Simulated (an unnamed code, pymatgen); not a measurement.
**Which functional reproduces the cell of ThS?**

A determination of ThS (Journal of Nuclear Materials 39 303 1971; from the Crystallography Open Database) has the symmetry Fm-3m by its coordinates and, in the standard setting, a = 5.6710 Å; the temperature isn't stated. Of 1 other database entry left by a screen for date, conditions and known doubts (one for each paper, copies merged, outliers from papers on other subjects dropped), 1 agrees within 0.3 % on the edges; its volume differs by +0.6 %. The calculations give a static lattice, without the thermal and zero-point expansion that the measured cell holds, so a cell somewhat smaller than measured can be the better one. How near does each level of theory come, and at what cost?

Main program and level: unnamed code; plane-wave DFT, scalar-relativistic, without spin-orbit coupling; levels PBEsol, r2SCAN and r2SCAN+rVV10, program as each step says.

## 1. The structure

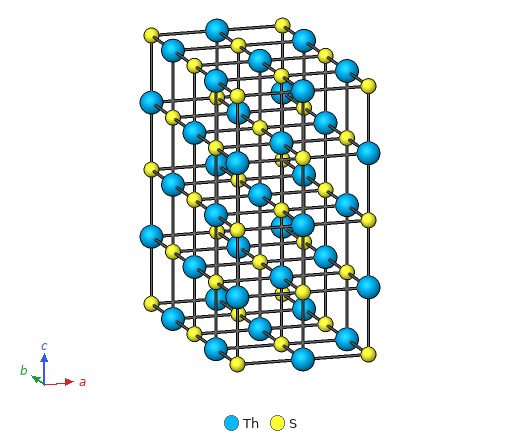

The starting structure, seen slightly off an axis (thorium blue, sulfur yellow). 1×2×2 cells are drawn. This picture shows the conventional cell, with its axes. Some periodic images of atoms are drawn too.

## 2. PBEsol, the base run

The work starts with PBEsol at the base settings of this series. The cutoff is 420 eV.

input.yaml reads:

```yaml
crystal:
  lattice:
    - [0.0, 2.8355, 2.8355]
    - [2.8355, 0.0, 2.8355]
    - [2.8355, 2.8355, 0.0]
  atoms:
    - { symbol: Th, position: [0.5, 0.5, 0.5] }
    - { symbol: S, position: [0.0, 0.0, 0.0] }
kpoints:
  mp_grid: { grid: [8, 8, 8] }
scf:
  occupations: { method: fermi_dirac, width: 0.05 }
hamiltonian:
  xc: pbesol
  pseudopotentials: { kind: paw, paw: { folder: soft_1 }, xc_functional: pbe }
relax:
  f_tol: 0.01
  max_steps: 60
  cell: { stress_tol: 0.02 }
output:
  forces: true
  stress: true
  write_density: true
  write_potential: true
  elf: true
  volumetric_format: npy
```

On the command line:

```bash
$ dft run input.yaml --threads 2 --pin off --max-ram 4096MiB --backend cpu --events-out ev --progress --plain --runs-dir out
```

Numbers of over 12 decimals in the logs are rounded to 6 here.

What it wrote:

```text
Engine: dft, x86_64-unknown-linux-gnu
Pseudopotentials: kind: paw
Pseudopotential: Th, paw, valence charge 12, recommended cutoff 420 eV (normal), soft_1/Th.paw
Pseudopotential: S, paw, valence charge 6, recommended cutoff 420 eV (normal), soft_1/S.paw
Functional definition: PBEsol
  exchange = pbesol_x
  correlation = pbesol_c
Crystal: 2 atoms, lattice volume = 45.595 Å³
Basis set: ecut = 420 eV, 893 PW (Γ), exchange–correlation on 54×54×54 points (8 copies of the dense FFT grid, shifted against one another)
Bands: 13, of which v1, the nominal top of the filled ones, is band 9 counted from 1 (8 counted from 0)
Symmetry: 48 space group operations
Space group: Fm-3m (ITA 225), of the structure as read, at distance tolerance 3.6e-5 Å
k-points: 29 of 512
Non-local potential: Th, projectors of the file, l = 0: 3, l = 1: 2, l = 2: 2, l = 3: 3
Non-local potential: S, projectors of the file, l = 0: 2, l = 1: 2, l = 2: 1
PAW form: soft (Blöchl's): semilocal exchange-correlation on the pseudo side does not see the compensation charge
PAW frozen core: Th, regenerated for the run's functional, and the local potential with it (the file was generated under x = pbe(κ = 0.804, μ = 0.219515), c = pbe(β = 0.066725))
PAW frozen core: S, regenerated for the run's functional, and the local potential with it (the file was generated under x = pbe(κ = 0.804, μ = 0.219515), c = pbe(β = 0.066725))
PAW one-centre angular grid: Th, 590 points (default); XC on 64 Gauss nodes
PAW one-centre angular grid: S, 110 points (default); XC on 64 Gauss nodes
Initial density: superposition of atomic densities (chi_scale 0.1, normalization cell, long waves kept (reshape's long-wave potential 0.00 eV rms))
Initial wavefunctions: pseudopotential atomic-orbital guess
Functional: x = pbesol(κ = 0.804, μ = 0.123457), c = pbesol(β = 0.046)
SCF iter   1: F=—  HF=-13950.546255 eV  |F-HF|=—  |Δ(HF+E_count)|=         —  Δρ=2.45e-2  dr2=3.52e-1  ethr=3.10e-3  ⟨swp⟩=5.6  Hψ=2117  notcnv=0
preconditioner: auto → Kerker (q_TF=auto, 2.337 Å⁻¹)  [metal: Δε(μ)=0.031 eV  Ē_g=11.616 eV  σ=0.050 eV  W_gap=0.15  n_scr=14 (ndim 8)  ℏωp=22.0 eV  f_vac=0.000  D(μ)=2.19/eV (n_scr^D=14)]
SCF iter   2: F=—  HF=-13950.463429 eV  |F-HF|=—  |Δ(HF+E_count)|=   8.28e-2  Δρ=1.07e-2  dr2=4.96e-2  ethr=1.95e-3  ⟨swp⟩=2.6  Hψ=787  notcnv=0
SCF iter   3: F=—  HF=-13950.450755 eV  |F-HF|=—  |Δ(HF+E_count)|=   1.27e-2  Δρ=2.59e-3  dr2=1.68e-3  ethr=2.76e-4  ⟨swp⟩=2.5  Hψ=663  notcnv=0
SCF iter   4: F=—  HF=-13950.450486 eV  |F-HF|=—  |Δ(HF+E_count)|=   2.69e-4  Δρ=3.12e-4  dr2=6.26e-5  ethr=9.32e-6  ⟨swp⟩=2.5  Hψ=547  notcnv=0
SCF iter   5: F=—  HF=-13950.450474 eV  |F-HF|=—  |Δ(HF+E_count)|=   1.13e-5  Δρ=7.16e-5  dr2=2.81e-6  ethr=3.48e-7  ⟨swp⟩=2.5  Hψ=596  notcnv=0
SCF iter   6: F=-13950.450474 eV  HF=-13950.450474 eV  |F-HF|=1.37e-8  |Δ(HF+E_count)|=   3.83e-7  Δρ=1.55e-5  dr2=7.99e-8  ethr=5.56e-10  ⟨swp⟩=7.8  Hψ=2772  notcnv=0
SCF 1 converged in 6 iterations: F = -13950.450474 eV  dr2 = 7.99e-8
  greatest PAW one-centre occupation: 0.978 electrons in one spin orbital (limit 2), on the Th atom at site 0 (counted from 0), in its partial waves of l = 0
relax step   1: F+E_penalty+E_count = -13950.45047401 eV  Δ(F+E_penalty+E_count) = +0.000e0 eV  max|allowed force component| = 1.722e-29 eV/Å  Δτ_max = 0.0000 Å  P = -1.049 GPa  Ω = 45.595 Å³  (6 SCF iters, dr2 threshold 1.00e-7 eV, accepted)
[...]
relax step   2: F+E_penalty+E_count = -13950.44474196 eV  Δ(F+E_penalty+E_count) = +5.732e-3 eV  max|allowed force component| = 2.843e-30 eV/Å  Δτ_max = 0.0000 Å  P = +2.656 GPa  Ω = 44.352 Å³  energy of the carried Pulay correction = +1.417e-4 eV  (5 SCF iters, dr2 threshold 2.00e-7 eV, rejected (line search))
[...]
relax step   3: F+E_penalty+E_count = -13950.45173754 eV  Δ(F+E_penalty+E_count) = -1.264e-3 eV  max|allowed force component| = 3.616e-30 eV/Å  Δτ_max = 0.0000 Å  P = -0.036 GPa  Ω = 45.236 Å³  energy of the carried Pulay correction = +4.050e-5 eV  (8 SCF iters, accepted)
[...]
relax step   4: F+E_penalty+E_count = -13950.45174033 eV  Δ(F+E_penalty+E_count) = -2.788e-6 eV  max|allowed force component| = 2.136e-30 eV/Å  Δτ_max = 0.0000 Å  P = -0.000 GPa  Ω = 45.224 Å³  energy of the carried Pulay correction = +4.190e-5 eV  (3 SCF iters, dr2 threshold 3.23e-9 eV, accepted)
[...]
relax step   5: F+E_penalty+E_count = -13950.45170446 eV  Δ(F+E_penalty+E_count) = +3.587e-5 eV  max|allowed force component| = 4.437e-30 eV/Å  Δτ_max = 0.0000 Å  P = -0.000 GPa  Ω = 45.224 Å³  stress off target by 2.76e-4 GPa  SCF on the basis re-selected at this cell (its energy is not comparable with the rows above)  (5 SCF iters)
basis re-selected at this cell: Δ(F+E_penalty+E_count) = +3.587e-5 eV, ΔP = +0.000 GPa vs the last step (what re-selecting the basis moved, of the pressure what is left beyond the Pulay correction that the steps carried, after the strain that the cell walked since its last selection, with what the two solves' SCF thresholds leave and, on support functions, any second-order correction that the steps lacked; it is no m [...]
SCF converged after 5 iterations
Free energy (F): -13950.451704 eV
Harris-Foulkes:  -13950.451704 eV  (|F-HF|=5.46e-12)
Internal energy: -13950.435708 eV  (E = F + TS)
E sigma→0 (E₀):  -13950.443706 eV
Entropy (-TS):   -0.015996 eV (-7.998 meV/atom)
Fermi energy:    15.207900 eV
--- Per-component energies (eV) ---
  E_band       = 25.818561
  E_kinetic    = 332.751277
  E_local      = -369.878546  (includes V_loc(G=0)·N_el)
  E_nonlocal   = 186.864855
  E_hartree    = 99.647909
  E_xc         = -683.215056
  E_vxc        = -263.910168  (∫ρ·V_xc dr)
  E_paw        = -12266.419989  (= ΣΔE_a)
  E_vpaw       = -59.304665  (= ΣTr[D̂ρ^β])
  E_aug_tail   = 0.000000  (compensation charges beyond the density's cutoff)
  E_ewald      = -1250.385215
  E_core_change = 0.199056  (= ΣΔE_core)
  E_smearing   = -0.015996  (= −TS)
  E_closure    = 0.000000  (closes the sum)
  Σ components = -13950.451704   (vs F -13950.451704, Δ=0.00e0)
--- Forces (eV/Å), atoms counted from 1 ---
  atom   1  Th     0.00000000    -0.00000000    -0.00000000
  atom   2  S      0.00000000    -0.00000000    -0.00000000
  max |Σ_I F_I| component: 9.01e-30 eV/Å
--- Stress (GPa, compression-positive) ---
       -0.000276      -0.000000      -0.000000
       -0.000000      -0.000276       0.000000
       -0.000000      -0.000000      -0.000276
  P = ⅓ Tr σ = -0.0003 GPa (-0.003 kbar)
--- Band table (eV; the first three rows and the last of 29) ---
  k-point 0: bands = [... 5 lower, 11.0934, 11.0934, 11.0934, 14.6445, 14.6445, 14.6445, 15.8958, 15.8958]
  k-point 1: bands = [... 5 lower, 10.4970, 10.7619, 10.7619, 14.4522, 14.8729, 14.8729, 16.3125, 16.3125]
  k-point 2: bands = [... 5 lower, 9.3944, 10.1390, 10.1390, 14.5451, 15.4585, 15.4585, 16.9459, 16.9459]
  k-point 28: bands = [... 5 lower, 9.4064, 11.1607, 11.1607, 14.7887, 14.7887, 17.0568, 17.0568, 17.1689]
--- Relaxed structure (4 steps of the walk, 3 accepted, 1 SCFs on fresh bases) ---
  F+E_penalty+E_count = -13950.45170446 eV   max|allowed force component| = 4.437e-30 eV/Å   (the final SCF, on the basis selected at the relaxed cell)
  cell:  # Å, volume = 45.2240 Å³
    - [0, 2.827785, 2.827785]
    - [2.827785, 0, 2.827785]
    - [2.827785, 2.827785, 0]
  atoms:
    - { symbol: Th, position: [0.5, 0.5, 0.5] }
    - { symbol: S, position: [0, 0, 0] }
```

Wall time 2.5 s (2 threads of Intel Xeon Platinum 8488C (Sapphire Rapids), shared host); peak memory 0.39 GiB; 4.4 s of CPU time.

The PAW files were generated with PBE; the program regenerates their frozen core and local potential for this functional.

Step by step:

| step | energy less that of the first step (eV) | largest force component (eV/Å) | pressure (GPa) | volume (Å³) |
| --- | --- | --- | --- | --- |
| 1 | 0.0000 | 0.0000 | -1.05 | 45.60 |
| 2 | 0.0057 | 0.0000 | 2.66 | 44.35 |
| 3 | -0.0013 | 0.0000 | -0.04 | 45.24 |
| 4 | -0.0013 | 0.0000 | 0.00 | 45.22 |
| 5* | -0.0012 | 0.0000 | 0.00 | 45.22 |

Relaxation steps marked * repeat the geometry before them on a plane-wave basis chosen anew for their cell, so energy and pressure can jump there. Relaxation step 2 was tried and not accepted.

Forces are held to the 48 operations that the run works with; a distortion that breaks them can't arise in this run.

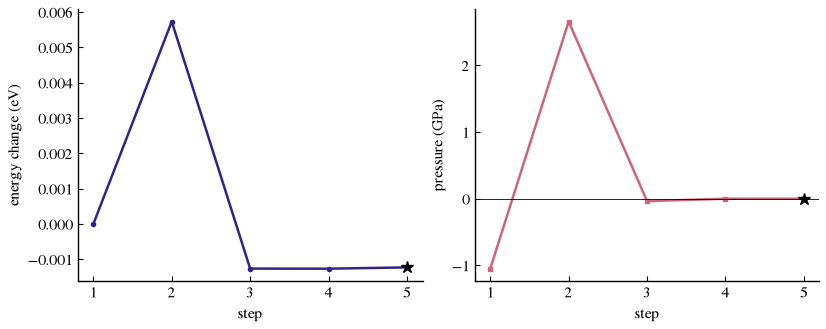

Energy and pressure along the relaxation. Stars mark steps on a basis chosen anew.

| conventional cell, symmetrised | before | after | change |
| --- | --- | --- | --- |
| a (Å) | 5.671 | 5.656 | -0.3 % |
| b (Å) | 5.671 | 5.656 | -0.3 % |
| c (Å) | 5.671 | 5.656 | -0.3 % |
| volume (Å³/atom) | 22.80 | 22.61 | -0.8 % |

Final coordinates:

```cif
data_structure
_symmetry_space_group_name_H-M 'P 1'
_symmetry_Int_Tables_number 1
_cell_length_a 3.9991
_cell_length_b 3.9991
_cell_length_c 3.9991
_cell_angle_alpha 60.000
_cell_angle_beta 60.000
_cell_angle_gamma 60.000
_cell_volume 45.22
loop_
_atom_site_label
_atom_site_type_symbol
_atom_site_fract_x
_atom_site_fract_y
_atom_site_fract_z
_atom_site_occupancy
Th1 Th 0.50000 0.50000 0.50000 1
S2 S 0.00000 0.00000 0.00000 1
```

Conventional cell: a = 5.6556 Å (-0.27 %); volume 22.612 Å³ an atom.

PBEsol: volume error -0.8 %.

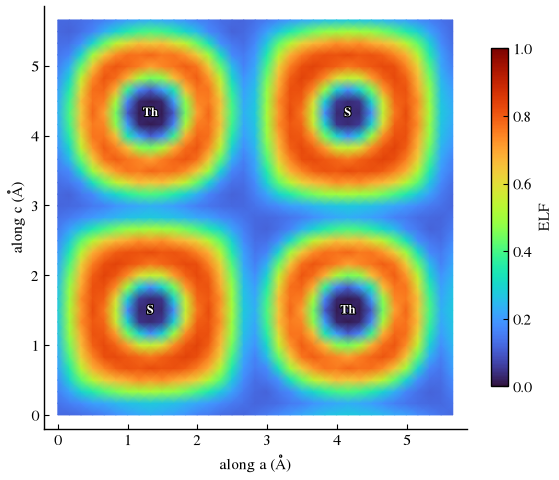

ELF in the ac plane of the conventional cell at fractional y = 0.000, with atoms of Th and S within 0.2 Å of it. It is the smooth field of the valence electrons, not physical close to the nuclei. The map starts off the cell's origin, so that atoms lie inside it.

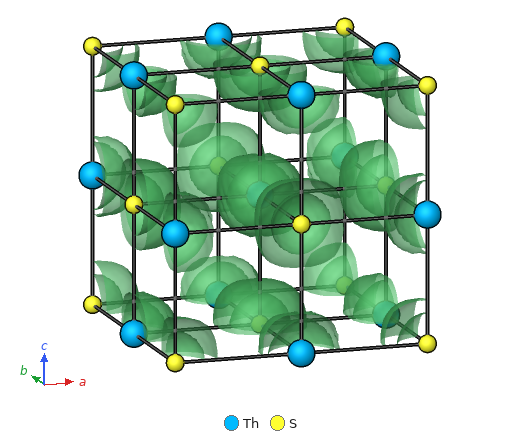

Surface of ELF = 0.76.

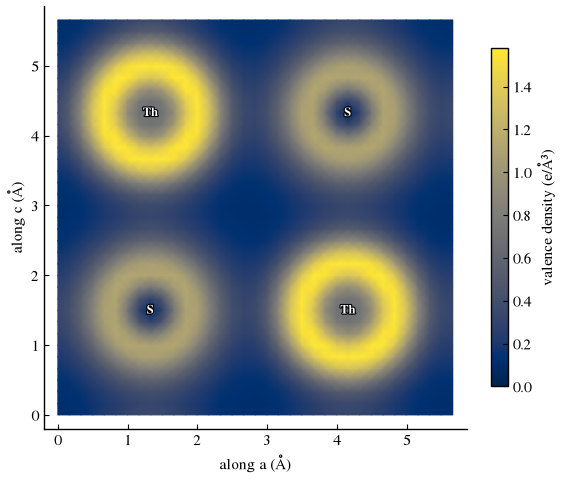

Valence density in the ac plane of the conventional cell at fractional y = 0.000, with atoms of Th and S within 0.2 Å of it. It is the smooth field of the valence electrons, not physical close to the nuclei. The map starts off the cell's origin, so that atoms lie inside it.

## 3. r2SCAN

The meta-GGA r2SCAN adds the kinetic-energy density and is more flexible than a GGA; it wants a higher cutoff. The cutoff is 500 eV.

input.yaml, the sections that differ from step 2:

```yaml
hamiltonian:
  xc: r2scan
  pseudopotentials: { kind: paw, paw: { folder: soft_1 } }
output:
  forces: true
  stress: true
# crystal, kpoints, scf, relax: as in step 2
```

What it wrote:

```text
[...]
Crystal: 2 atoms, lattice volume = 45.595 Å³
Basis set: ecut = 500 eV, 1139 PW (Γ), exchange–correlation on 120×120×120 points (64 copies of the dense FFT grid, shifted against one another)
Bands: 13, of which v1, the nominal top of the filled ones, is band 9 counted from 1 (8 counted from 0)
[... 1 set-up line left out ...]
[...]
k-points: 29 of 512
[...]
-0.000000      -0.016577      -0.000000
       -0.000000       0.000000      -0.016577
  P = ⅓ Tr σ = -0.0166 GPa (-0.166 kbar)
--- Relaxed structure (4 steps of the walk, 3 accepted, 1 SCFs on fresh bases) ---
[...]
cell:  # Å, volume = 46.9102 Å³
    - [0, 2.862503, 2.862503]
    - [2.862503, 0, 2.862503]
    - [2.862503, 2.862503, 0]
  atoms:
    - { symbol: Th, position: [0.500000, 0.500000, 0.500000] }
    - { symbol: S, position: [0, 0, 0] }
[key lines of the parts left out:]
SCF converged after 6 iterations
Free energy (F): -14159.527614 eV
Fermi energy:    15.014261 eV
```

Run time: 5.2 s. Hardware: 2 threads; peak memory 0.52 GiB.

The PAW files were generated with PBE; the program regenerates their frozen core for this functional.

Conventional cell: a = 5.7250 Å (+0.95 %); volume 23.455 Å³ an atom.

r2SCAN: volume error +2.9 %, against -0.8 % for PBEsol; the edges move by 1.23 % at most.

## 4. PBEsol, fixed cell

Holding the measured cell shows how hard the functional pushes on it.

input.yaml, the sections that differ from step 3:

```yaml
hamiltonian:
  xc: pbesol
  pseudopotentials: { kind: paw, paw: { folder: soft_1 }, xc_functional: pbe }
relax:
  f_tol: 0.01
  max_steps: 60
# crystal, kpoints, scf, output: as in step 3
```

What it wrote:

```text
[...]
-1.048731       0.000000      -0.000000
        0.000000      -1.048731       0.000000
        0.000000      -0.000000      -1.048731
  P = ⅓ Tr σ = -1.0487 GPa (-10.487 kbar)
--- Relaxed structure (1 steps of the walk, 1 accepted, 0 SCFs on fresh bases) ---
  F+E_penalty+E_count = -13950.45047401 eV   max|allowed force component| = 1.880e-29 eV/Å
  atoms:
    - { symbol: Th, position: [0.500000, 0.500000, 0.500000] }
    - { symbol: S, position: [0.0, 0.0, 0.0] }
[key lines of the parts left out:]
SCF converged after 6 iterations
Free energy (F): -13950.450474 eV
Fermi energy:    15.079080 eV
```

The job ended after 0.63 s (2 threads; peak memory 0.39 GiB).

Fixed cell: the pressure is -1.0 GPa, so this level wants a smaller cell.

## 5. r2SCAN+rVV10

Semilocal functionals miss long-range dispersion, so an attractive term is added, which should shrink the cell. rVV10 is a nonlocal functional of the density, not a sum over atom pairs. The cutoff is 500 eV.

input.yaml, the sections that differ from step 4:

```yaml
hamiltonian:
  xc: r2scan
  pseudopotentials: { kind: paw, paw: { folder: soft_1 } }
  dispersion: rvv10
relax:
  f_tol: 0.01
  max_steps: 60
  cell: { stress_tol: 0.02 }
# crystal, kpoints, scf, output: as in step 4
```

What it wrote:

```text
[...]
Crystal: 2 atoms, lattice volume = 45.595 Å³
Basis set: ecut = 500 eV, 1139 PW (Γ), exchange–correlation on 144×144×144 points (64 copies of the dense FFT grid, shifted against one another)
Bands: 13, of which v1, the nominal top of the filled ones, is band 9 counted from 1 (8 counted from 0)
[... 1 set-up line left out ...]
[...]
k-points: 29 of 512
[...]
-0.000000      -0.003751      -0.000000
       -0.000000      -0.000000      -0.003751
  P = ⅓ Tr σ = -0.0038 GPa (-0.038 kbar)
--- Relaxed structure (4 steps of the walk, 3 accepted, 1 SCFs on fresh bases) ---
[...]
cell:  # Å, volume = 46.4634 Å³
    - [0, 2.853384, 2.853384]
    - [2.853384, 0, 2.853384]
    - [2.853384, 2.853384, 0]
  atoms:
    - { symbol: Th, position: [0.500000, 0.500000, 0.500000] }
    - { symbol: S, position: [0, 0, 0] }
[key lines of the parts left out:]
SCF converged after 6 iterations
Free energy (F): -14155.564787 eV
Fermi energy:    15.135148 eV
```

Run time: 12 s. Hardware: 2 threads; peak memory 0.62 GiB; 23 s of CPU time.

Conventional cell: a = 5.7068 Å (+0.63 %); volume 23.232 Å³ an atom.

r2SCAN+rVV10: volume error +1.9 %, against +2.9 % for r2SCAN; the edges move by 0.32 % at most.

## 6. Side by side

```csv
run,Δa (%),ΔV (%),wall time
PBEsol,-0.27,-0.8,2.5 s
r2SCAN,+0.95,+2.9,5.2 s
r2SCAN+rVV10,+0.63,+1.9,12 s
```

The unnamed code times are on 2 threads of Intel Xeon Platinum 8488C (Sapphire Rapids), shared host.

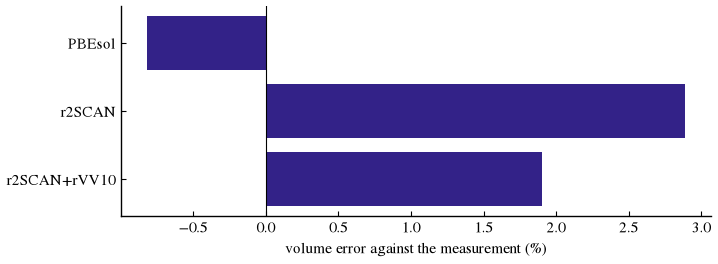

Volume error of each run; bars to the left are cells smaller than measured.

## 7. Results

```yaml
measured_volume: 22.798 Å³ an atom
range_over_the_levels_shown_base_settings: -0.8 to +2.9 %
a_pbesol: 5.6556 Å (measured 5.6710 Å)
```

Among the levels shown here at base settings, nearest the measured volume is PBEsol (-0.8 %) and furthest r2SCAN (+2.9 %). Thermal and zero-point motion add to the measured volume, from a few tenths of a percent in stiff or open networks to a few percent in soft salts, soft metals and crystals of the lightest elements, and a static lattice lacks it, so the fair target lies somewhat below the measured value, by an amount that wasn't calculated. The other entries differ from the reference by up to 0.6 % in volume. The order among levels that lie close together is therefore not settled, and convergence was looked at for the base level at most. Dispersion changes the volume by -1.0 points in r2SCAN+rVV10. No denser mesh or higher cutoff was run at the base level, so convergence in that isn't shown. No run shown here has spin-orbit coupling, which can matter for elements this heavy. Among the unnamed-code levels shown, wall times run from 2.5 s (PBEsol) to 12 s (r2SCAN+rVV10); they depend on the number of relaxation steps and on a shared host as well as on the functional. The series held 1 more run that this account leaves out. A further level at base settings is among them, so «nearest», «furthest» and the ranges hold for the levels shown alone.

[Logs are printed without paths, hosts, clocks, repeated set-up lines and the standing remarks that a program may print on its own settings, such as how far it seeks lower states.]

[Hosts, paths, dates, database ids (printed as entryN), source tags and the programs' standing remarks are cut or masked in the printed files.]

[Quantum ESPRESSO's closing line is left out.]
